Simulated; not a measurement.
# Neighbours in MgCO₃, shell by shell

Magnesite (MgCO₃), trigonal, space group R3̄c (No. 167); a = 4.687 Å and c = 15.226 Å. This is the relaxed structure, by PBE.

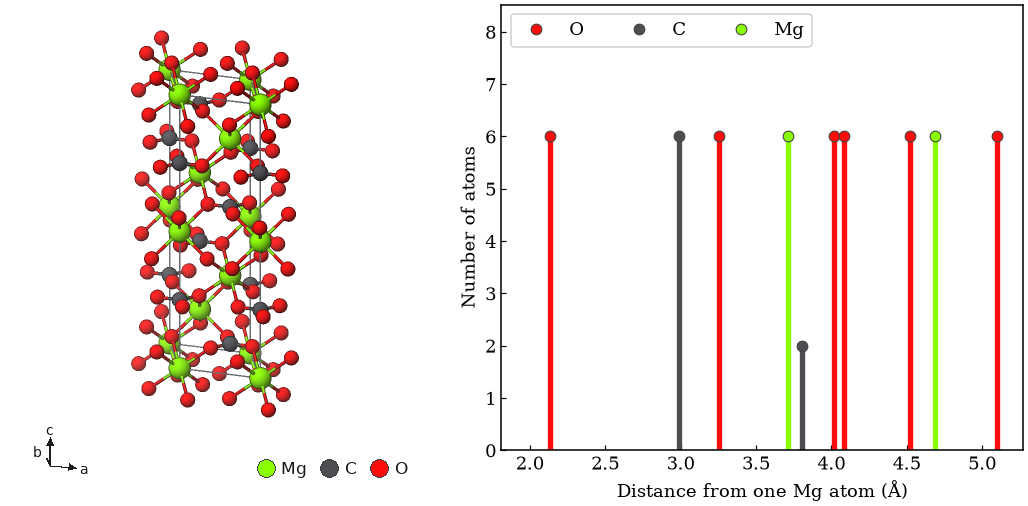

Counting outward from one Mg, the atoms come in shells: 6 O at 2.13 Å, 6 C at 2.99 Å, 6 O at 3.26 Å and 6 Mg at 3.71 Å. A pair distribution function has its peaks at these distances, each broadened by the atoms' motion. The nearest other Mg atoms lie 3.71 Å away, 1.74 times as far as the first shell.

| distance (Å) | element | atoms |
| --- | --- | --- |
| 2.131 | O | 6 |
| 2.989 | C | 6 |
| 3.257 | O | 6 |
| 3.710 | Mg | 6 |
| 3.807 | C | 2 |
| 4.020 | O | 6 |
| 4.083 | O | 6 |
| 4.522 | O | 6 |
| 4.687 | Mg | 6 |
| 5.099 | O | 6 |

Cost of the run (cell relaxation, PBE, MgCO3, 10 atoms, k-mesh 6×6×6, cutoff 420 eV): 13 s of wall time on 8 threads of Intel Xeon at 2.70GHz, shared host.
